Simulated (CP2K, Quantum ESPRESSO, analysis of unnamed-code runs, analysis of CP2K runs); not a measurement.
# SiO2 (P3_221):V_O (site 1), a ladder of methods on one cell (CP2K), part 2 of 2

Question: at which Fermi levels does V_O (site 1) in SiO2 (P3_221) change its charge, and how much of the answer depends on the basis and the functional? The model is a cell of 72 host atoms with 1 O taken out.

CP2K 2026.2; CP2K Gaussian and plane waves DFT, PBEsol, SR-DZVP basis, GTH potentials; charged supercells in a uniform background, point-charge correction with alignment at far sites; energies and band edges count from a defect-free reference that was run again at each level.

So far. Step 2 (Band edges): The gap at this level is 6.63 eV. The plane-wave run of the sampling test gives 5.89 eV with the same functional, on its own k-points and positions; whether basis, potentials, k-points or positions make the difference was not traced. Step 3 (Relaxing each charge state): Against the host's sites the lattice moves most at charge +2 (1.35 Å); the smallest move among the states is 0.31 Å.

**4. Corrections and levels**

A charged cell interacts with its images and the background. The point-charge term, screened by the static dielectric constant, takes that out, and the potential far from the defect is aligned with the host's. Chemical potentials: O (O2 molecule) and Si (diamond), run alike.

By state, in eV; the first energy still holds the atoms taken out or put in:

```csv
charge,moment (μB),"energy over the host, electrons at the valence top",point-charge term,potential shift at far sites,its spread,correction
0,0,437.909,0.000,-,-,0.000
+1,1,437.288,0.448,-0.145,0.052,0.303
+2,0,433.909,1.794,-0.480,0.419,0.834
```

Potentials at atomic sites for charge +1, some of the atoms; distances and the model charge refer to the site on which the defect was built:

```csv
atom,distance from that site (Å),potential less the host's (eV),point-charge model (eV)
Si6,1.653,-0.092,-1.005
O48,2.679,-0.481,-0.335
O49,3.540,0.005,-0.064
O26,4.132,-0.094,0.057
Si38,4.634,0.051,0.119
O51,4.887,0.029,0.138
O12,5.126,0.045,0.164
O62,5.420,0.025,0.118
O35,5.835,0.071,0.170
Si23,6.555,0.059,0.232
O63,7.320,0.053,0.230
```

Over the charge states the far sites scatter by a standard deviation of up to 0.42 eV about the model, a measure of how poorly the alignment is known.

Limit set by the element alone; other compounds of these elements are not counted. Chemical potentials from the elements' reference states: O 0.00 eV, Si -8.13 eV. Formation energy by charge state (O-rich; gap 6.63 eV):

```csv
charge,at valence top (eV),at conduction bottom (eV),correction included (eV)
+2,1.80,15.07,0.83
+1,4.65,11.28,0.30
0,4.97,4.97,0.00
```

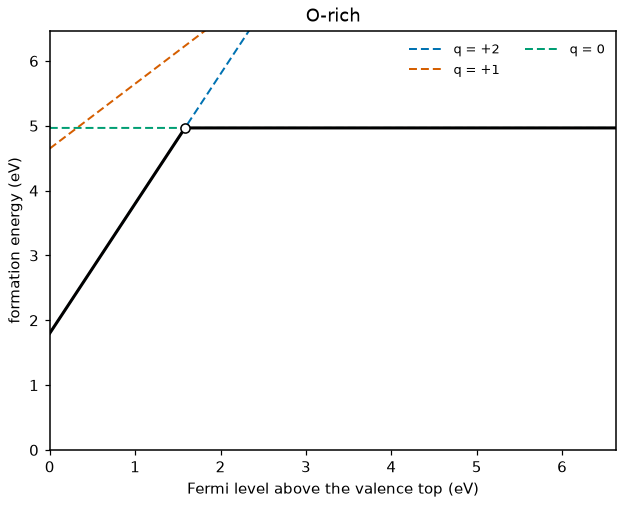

Formation energy against Fermi level; the thick line follows the lowest charge state and circles mark the transition levels.

Limit set by the element alone; other compounds of these elements are not counted. Chemical potentials from the elements' reference states: Si 0.00 eV, O -4.07 eV. Formation energy by charge state (Si-rich; gap 6.63 eV):

```csv
charge,at valence top (eV),at conduction bottom (eV),correction included (eV)
+2,-2.26,11.00,0.83
+1,0.58,7.22,0.30
0,0.90,0.90,0.00
```

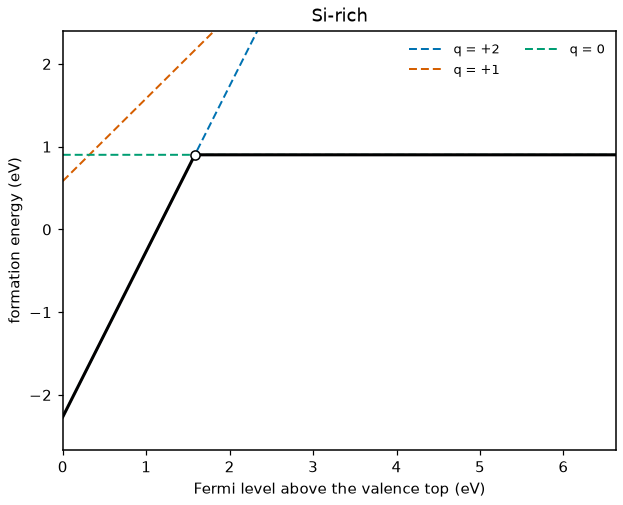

Formation energy against Fermi level; the thick line follows the lowest charge state and circles mark the transition levels.

So at this level: (+2/+1) at 2.85 eV (3.38 without the correction) and (+1/0) at 0.32 eV (0.62 without the correction), in a gap of 6.63 eV. Charge +1 is not the lowest at any Fermi level, so the levels next to it are not crossed: the charge changes at (+2/0), 1.58 eV. At the zone centre alone a defect band is sampled at one point, which in cells of this size can move these levels by tenths of an eV or more.

**5. CP2K, HSE06, UZH-DZVP, ADMM, with orbitals at the vacancy, Γ**

PBEsol makes the gap too small and spreads bound carriers. HSE06 mixes in exact exchange, which the auxiliary density matrix method (ADMM) makes affordable here, with the basis and potentials made for hybrids (UZH-DZVP); a short PBE run supplies the starting orbitals and screens the integrals. The structures are kept, so only the electrons respond.

File defect.inp:

```
&GLOBAL
  PROJECT defect
  RUN_TYPE ENERGY
  PRINT_LEVEL LOW
&END GLOBAL
&FORCE_EVAL
  METHOD QS
  &DFT
    BASIS_SET_FILE_NAME BASIS_MOLOPT_UZH
    BASIS_SET_FILE_NAME BASIS_ADMM_UZH
    POTENTIAL_FILE_NAME POTENTIAL_UZH
    CHARGE 2
    &AUXILIARY_DENSITY_MATRIX_METHOD
      ADMM_TYPE ADMM2
      EXCH_CORRECTION_FUNC PBEX
    &END AUXILIARY_DENSITY_MATRIX_METHOD
    WFN_RESTART_FILE_NAME start-RESTART.wfn
    &MGRID
      CUTOFF 500
      REL_CUTOFF 45
      NGRIDS 5
    &END MGRID
    &QS
      METHOD GPW
      MIN_PAIR_LIST_RADIUS -1
      EPS_DEFAULT 1.0E-10
    &END QS
    &SCF
      SCF_GUESS RESTART
      EPS_SCF 1.0E-6
      MAX_SCF 16
      &OT ON
        MINIMIZER DIIS
        PRECONDITIONER FULL_SINGLE_INVERSE
        ENERGY_GAP 0.001
      &END OT
      &OUTER_SCF ON
        EPS_SCF 1.0E-6
        MAX_SCF 12
      &END OUTER_SCF
    &END SCF
    &XC
      &XC_FUNCTIONAL
        &HYB_GGA_XC_HSE06
        &END HYB_GGA_XC_HSE06
      &END XC_FUNCTIONAL
      &HF
        FRACTION 0.25
        &SCREENING
          EPS_SCHWARZ 1.0E-6
          SCREEN_ON_INITIAL_P T
        &END SCREENING
        &MEMORY
          MAX_MEMORY 1265
        &END MEMORY
        &INTERACTION_POTENTIAL
          POTENTIAL_TYPE SHORTRANGE
          OMEGA 0.11
        &END INTERACTION_POTENTIAL
      &END HF
    &END XC
    &PRINT
      &MULLIKEN ON
        &EACH
          QS_SCF 0
          GEO_OPT 0
          CELL_OPT 0
          MD 0
        &END EACH
        ADD_LAST NUMERIC
      &END MULLIKEN
      &MO_CUBES ON
        NHOMO 8
        NLUMO 5
        WRITE_CUBE F
        &EACH
          QS_SCF 0
          GEO_OPT 0
          CELL_OPT 0
          MD 0
        &END EACH
        ADD_LAST NUMERIC
      &END MO_CUBES
      &E_DENSITY_CUBE ON
        STRIDE 2 2 2
        &EACH
          QS_SCF 0
          GEO_OPT 0
          CELL_OPT 0
          MD 0
        &END EACH
        ADD_LAST NUMERIC
      &END E_DENSITY_CUBE
      &V_HARTREE_CUBE ON
        STRIDE 2 2 2
        &EACH
          QS_SCF 0
          GEO_OPT 0
          CELL_OPT 0
          MD 0
        &END EACH
        ADD_LAST NUMERIC
      &END V_HARTREE_CUBE
    &END PRINT
  &END DFT
  &SUBSYS
    &CELL
      A 9.8331156000 0.0000000000 0.0000000000
      B 0.0000000000 8.5157280000 0.0000000000
      C 0.0000000000 0.0000000000 10.8632506000
      PERIODIC XYZ
    &END CELL
    &COORD
      Si  1.3309450000 6.2563660000 1.9058950000
      Si  3.7645070000 2.0409490000 1.7637690000
      Si  1.2728530000 2.2080510000 0.0206540000
[... 3 atom lines left out ...]
      O   1.4385830000 7.4513610000 2.9735590000
[... 7 atom lines left out ...]
      O   0.4952340000 6.6801240000 0.5765050000
[... 33 atom lines left out ...]
      O   8.7023580000 5.4337770000 4.2748000000
[... 7 atom lines left out ...]
      Si  8.7146950000 6.5034490000 5.5049390000
[... 7 atom lines left out ...]
      O   7.7222610000 6.0262220000 6.7192530000
[... 4 atom lines left out ...]
      O   5.6116920000 4.8191850000 7.8819510000
[... 1 atom line left out ...]
      Og 5.6637860139 3.7230500000 4.8580619500
    &END COORD
    &KIND Og
      ELEMENT O
      BASIS_SET DZVP-MOLOPT-PBE0-GTH-q6
      BASIS_SET AUX_FIT admm-dz-q6
      GHOST T
    &END KIND
    &KIND Si
      BASIS_SET DZVP-MOLOPT-PBE0-GTH-q4
      POTENTIAL GTH-PBE0-q4
      BASIS_SET AUX_FIT admm-dz-q4
    &END KIND
    &KIND O
      BASIS_SET DZVP-MOLOPT-PBE0-GTH-q6
      POTENTIAL GTH-PBE0-q6
      BASIS_SET AUX_FIT admm-dz-q6
    &END KIND
    &PRINT
      &ATOMIC_COORDINATES ON
      &END ATOMIC_COORDINATES
      &CELL ON
      &END CELL
    &END PRINT
  &END SUBSYS
  &PRINT
    &FORCES ON
    &END FORCES
  &END PRINT
&END FORCE_EVAL
```

File start.inp:

```
&GLOBAL
  PROJECT start
  RUN_TYPE ENERGY
  PRINT_LEVEL LOW
&END GLOBAL
&FORCE_EVAL
  METHOD QS
  &DFT
    BASIS_SET_FILE_NAME BASIS_MOLOPT_UZH
    BASIS_SET_FILE_NAME BASIS_ADMM_UZH
    POTENTIAL_FILE_NAME POTENTIAL_UZH
    CHARGE 2
    &MGRID
      CUTOFF 500
      REL_CUTOFF 45
      NGRIDS 5
    &END MGRID
    &QS
      METHOD GPW
      EPS_DEFAULT 1.0E-10
    &END QS
    &SCF
      SCF_GUESS ATOMIC
      EPS_SCF 1.0E-4
      MAX_SCF 16
      &OT ON
        MINIMIZER DIIS
        PRECONDITIONER FULL_ALL
        ENERGY_GAP 0.001
      &END OT
      &OUTER_SCF ON
        EPS_SCF 1.0E-4
        MAX_SCF 12
      &END OUTER_SCF
    &END SCF
    &XC
      &XC_FUNCTIONAL PBE
      &END XC_FUNCTIONAL
    &END XC
    &PRINT
      &MULLIKEN ON
        &EACH
          QS_SCF 0
          GEO_OPT 0
          CELL_OPT 0
          MD 0
        &END EACH
        ADD_LAST NUMERIC
      &END MULLIKEN
      &MO_CUBES ON
        NHOMO 8
        NLUMO 5
        WRITE_CUBE F
        &EACH
          QS_SCF 0
          GEO_OPT 0
          CELL_OPT 0
          MD 0
        &END EACH
        ADD_LAST NUMERIC
      &END MO_CUBES
    &END PRINT
  &END DFT
  &SUBSYS
    &CELL
      A 9.8331156000 0.0000000000 0.0000000000
      B 0.0000000000 8.5157280000 0.0000000000
      C 0.0000000000 0.0000000000 10.8632506000
      PERIODIC XYZ
    &END CELL
    &COORD
      Si  1.3309450000 6.2563660000 1.9058950000
      Si  3.7645070000 2.0409490000 1.7637690000
      Si  1.2728530000 2.2080510000 0.0206540000
[... 3 atom lines left out ...]
      O   1.4385830000 7.4513610000 2.9735590000
[... 7 atom lines left out ...]
      O   0.4952340000 6.6801240000 0.5765050000
[... 33 atom lines left out ...]
      O   8.7023580000 5.4337770000 4.2748000000
[... 7 atom lines left out ...]
      Si  8.7146950000 6.5034490000 5.5049390000
[... 7 atom lines left out ...]
      O   7.7222610000 6.0262220000 6.7192530000
[... 4 atom lines left out ...]
      O   5.6116920000 4.8191850000 7.8819510000
[... 1 atom line left out ...]
      Og 5.6637860139 3.7230500000 4.8580619500
    &END COORD
    &KIND Og
      ELEMENT O
      BASIS_SET DZVP-MOLOPT-PBE0-GTH-q6
      GHOST T
    &END KIND
    &KIND Si
      BASIS_SET DZVP-MOLOPT-PBE0-GTH-q4
      POTENTIAL GTH-PBE0-q4
    &END KIND
    &KIND O
      BASIS_SET DZVP-MOLOPT-PBE0-GTH-q6
      POTENTIAL GTH-PBE0-q6
    &END KIND
    &PRINT
      &ATOMIC_COORDINATES ON
      &END ATOMIC_COORDINATES
      &CELL ON
      &END CELL
    &END PRINT
  &END SUBSYS
  &PRINT
    &FORCES ON
    &END FORCES
  &END PRINT
&END FORCE_EVAL
```

Started as:

```sh
> OMP_NUM_THREADS=1 cp2k.psmp -i start.inp -o start.out
> OMP_NUM_THREADS=1 cp2k.psmp -i defect.inp -o defect.out
```

Numbers of over 12 decimals in the logs are rounded to 6 here.

The program printed:

```text
CP2K| version string:                                       CP2K version 2026.2
 CP2K| Input file name                                                defect.inp

[...]
GLOBAL| Basis set file name                                    BASIS_MOLOPT_UZH
 GLOBAL| Potential file name                                       POTENTIAL_UZH
[...]
GLOBAL| Project name                                                     defect
 GLOBAL| Run type                                                         ENERGY
[...]
GLOBAL| Total number of message passing processes                             1
 GLOBAL| Number of threads for this process                                    1
[...]
CELL| Volume [angstrom^3]:                                           909.646650
 CELL| Vector a [angstrom]:       9.833     0.000     0.000   |a| =     9.833116
 CELL| Vector b [angstrom]:       0.000     8.516     0.000   |b| =     8.515728
 CELL| Vector c [angstrom]:       0.000     0.000    10.863   |c| =    10.863251
 CELL| Angle (b,c), alpha [degree]:                                    90.000000
 CELL| Angle (a,c), beta  [degree]:                                    90.000000
 CELL| Angle (a,b), gamma [degree]:                                    90.000000
 CELL| Numerically orthorhombic:                                             YES
 CELL| Periodicity                                                           XYZ

[...]
TOTAL NUMBERS AND MAXIMUM NUMBERS

  Total number of            - Atomic kinds:                                   3
                             - Atoms:                                         72
                             - Shell sets:                                    72
[...]
Hartree-Fock Exchange energy:                               -36.144271

  Total energy:                                              -851.577767

  outer SCF iter =    1 RMS gradient =   0.62E-06 energy =       -851.5777668704
  outer SCF loop converged in   1 iterations or    9 steps

 The electron density is written in Cube    file format to the file:

 defect-ELECTRON_DENSITY-1_0.cube

 !-----------------------------------------------------------------------------!
                     Mulliken Population Analysis

 #  Atom  Element  Kind  Atomic population                           Net charge
       1     Si       1          2.590849                              1.409151
       2     Si       1          2.652440                              1.347560
       3     Si       1          2.647320                              1.352680
[...]
71     O        2          6.790475                             -0.790475
      72     O        3         -0.020581                              0.020581
 # Total charge                            376.000000                  2.000000

 !-----------------------------------------------------------------------------!

  Eigenvalues of the occupied subspace spin            1
 ---------------------------------------------
      -0.78917062     -0.78535159     -0.75643584     -0.75371936
      -0.75156106     -0.75091829     -0.74847896     -0.74678941
      -0.74421156     -0.74226144     -0.73980517     -0.73498544
[...]
0.00775011      0.00830718      0.01081298      0.01269101
 Fermi Energy [eV] :    0.345340

  Using OT eigensolver for additional unoccupied orbitals spin            1
  Lowest Eigenvalues of the unoccupied subspace spin            1
 -----------------------------------------------------
 OT| Eigensolver reached convergence in 157 iterations
       0.27268836      0.30430570      0.33868176      0.34843209
       0.35934798

 HOMO - LUMO gap [eV] :    7.074888

 ENERGY| Total FORCE_EVAL ( QS ) energy [hartree]           -851.577767
```

By state, in eV; the first energy still holds the atoms taken out or put in:

```csv
charge,moment (μB),"energy over the host, electrons at the valence top",point-charge term,potential shift at far sites,its spread,correction
0,0,439.022,0.000,-,-,0.000
+1,1,437.496,0.448,-0.132,0.052,0.317
+2,0,433.319,1.794,-0.483,0.446,0.827
```

Against the first level the gap goes from 6.63 to 7.94 eV, and the level that moves most, (+1/0), from 0.32 to 1.21 eV; counted from the conduction bottom it moves by 0.41 eV, so it follows the conduction band more closely, by this count alone (no common zero is set between the two levels of method). Charge +1 is not the lowest at any Fermi level, so the levels next to it are not crossed: the charge changes at (+2/0), 2.44 eV.

**6. Side by side**

Gap and levels in eV, each above its own valence top:

```csv
level of method,gap,(+2/+1),(+1/0),runs
"CP2K, PBEsol, SR-DZVP, with orbitals at the vacancy, Γ",6.63,2.85,0.32,relaxations
"CP2K, HSE06, UZH-DZVP, ADMM, with orbitals at the vacancy, Γ",7.94,3.67,1.21,single points
```

Formation energies in eV with the Fermi level at the valence top and the elements as references, each run at its own level:

```csv
level of method,+2,+1,0
"CP2K, PBEsol, SR-DZVP, with orbitals at the vacancy, Γ",1.80,4.65,4.97
"CP2K, HSE06, UZH-DZVP, ADMM, with orbitals at the vacancy, Γ",0.29,3.96,5.17
```

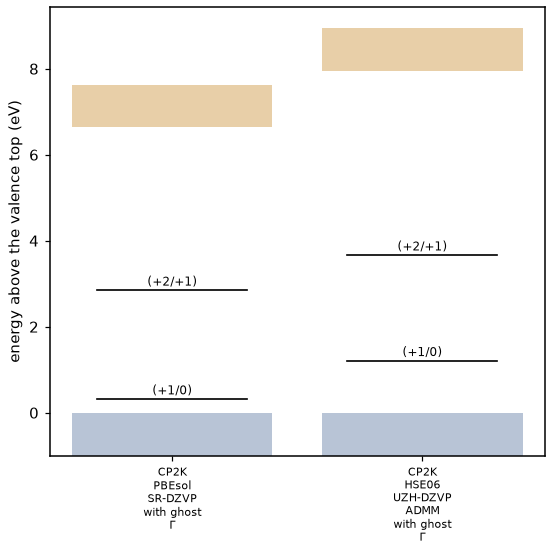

Transition levels between the valence band (below) and the conduction band (above), by level of method.

**7. What came out**

```json
{
  "gap of the host (CP2K, PBEsol)": "6.63 eV",
  "gap with HSE06": "7.94 eV",
  "level (plus 2/0), CP2K, PBEsol, SR-DZVP, with orbitals at the vacancy, Γ": "1.58 eV above the valence top",
  "level (plus 2/0), CP2K, HSE06, UZH-DZVP, ADMM, with orbitals at the vacancy, Γ": "2.44 eV above the valence top"
}
```

At the level trusted most (CP2K, HSE06, UZH-DZVP, ADMM, with orbitals at the vacancy, Γ) the charge changes at 2.44 eV (+2/0) above the valence top, in a gap of 7.94 eV. Charge −1 was not obtained at that level, so the range of the outermost state is not bounded on that side. HSE06, with its own basis and potentials, opens the gap by 1.31 eV, and the levels move by 0.82 to 0.89 eV against the valence top (levels between neighbouring charges, crossed or not); a relaxation under the hybrid, not done here, would move them further. Runs with Quantum ESPRESSO plane-wave DFT, PBEsol, PseudoDojo 0.4.1 SR PBEsol standard potentials (one or more hit the time limit) were made too; they are left aside, since no levels on a mended reference were formed for them. CP2K warns that the screened exchange reaches further than half the cell and that total energies may suffer; neither this nor the small auxiliary basis was tested against a larger cell or plane waves, so the hybrid's gap and levels are rough. Not obtained: charge −1 with moment 1 μB (not converged). The formation energy turns negative for some Fermi levels (Si-rich), which would push the Fermi level away from there. Only the charges 0, +1 and +2 were placed; others may be stable too. With its standard share of exact exchange, a screened hybrid still makes the gap of so wide-gap an insulator too small, which bears on the distance of the levels from both edges. Keep in mind: sampling at the zone centre alone can move energies of charged and open-shell states by tenths of an eV or more in cells of this size; the images are only 8.5 Å apart; where a gas molecule sets a chemical potential or the host's formation energy, its binding is uncorrected.

[Logs are printed without paths, hosts, clocks, repeated set-up lines and the standing remarks that a program may print on its own settings, such as how far it seeks lower states.]

[Hosts, paths, dates, database ids (printed as entryN), source tags and the programs' standing remarks are cut or masked in the printed files.]

[For some hosts the program warned that the k-mesh of the response run may be too coarse for force constants and the static dielectric constant; such warnings are not shown here.]

[Charge tables in the logs are Mulliken or Hirshfeld populations, whose sizes and signs can differ; where basis functions stand at a vacancy, SIESTA counts their charge against the missing atom's valence.]

[In relaxation paths of CP2K, step 0 can be the structure after the first move, since the trajectory file begins there, and the last row can be the final structure solved once more.]

[This study's Quantum ESPRESSO runs used version 7.5.]
